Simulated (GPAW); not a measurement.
# The band structure of CdTe

CdTe (space group P6₃mc, No. 186); a = 4.633 Å and c = 7.602 Å. These bands were taken from an LDA calculation by GPAW (a plane-wave cutoff of 450 eV). Dots are the computed points. Zero is the top of the valence band.

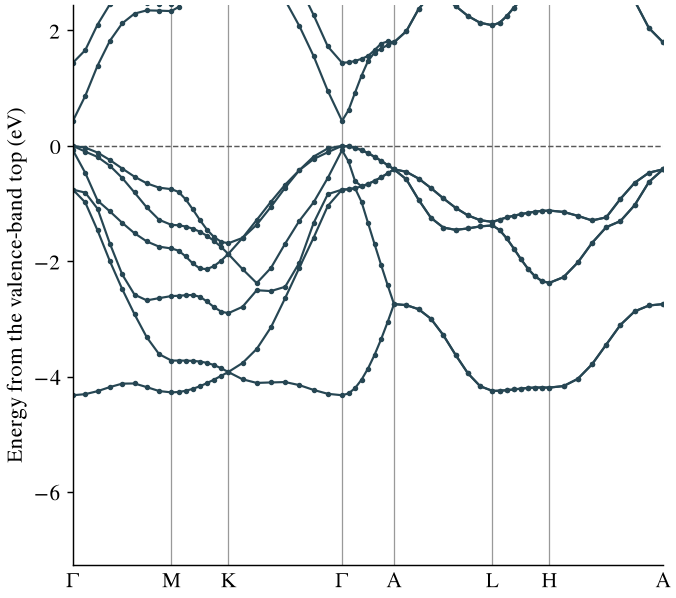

Both band edges lie at Γ on this path. The smallest gap on the path, 0.43 eV, is a vertical one to within 0.01 eV. The uppermost set of filled bands, six in number, spans 4.3 eV on these lines. The run leaves out spin–orbit coupling, which for Te splits and shifts bands noticeably.

Measured cost of this study's runs, whether or not they are used above (GPAW, LDA, CdTe, 4 atoms, cutoff 450 eV), all on 4 MPI ranks of AMD EPYC 9R45 (Zen 5), shared host:

| run | k-mesh | wall time |
| --- | --- | --- |
| SCF | 6×6×4 | 6.3 s |
| bands | – | 11 s |

Each time is that of one step. Some steps read the files of earlier runs, which need not all be listed here.
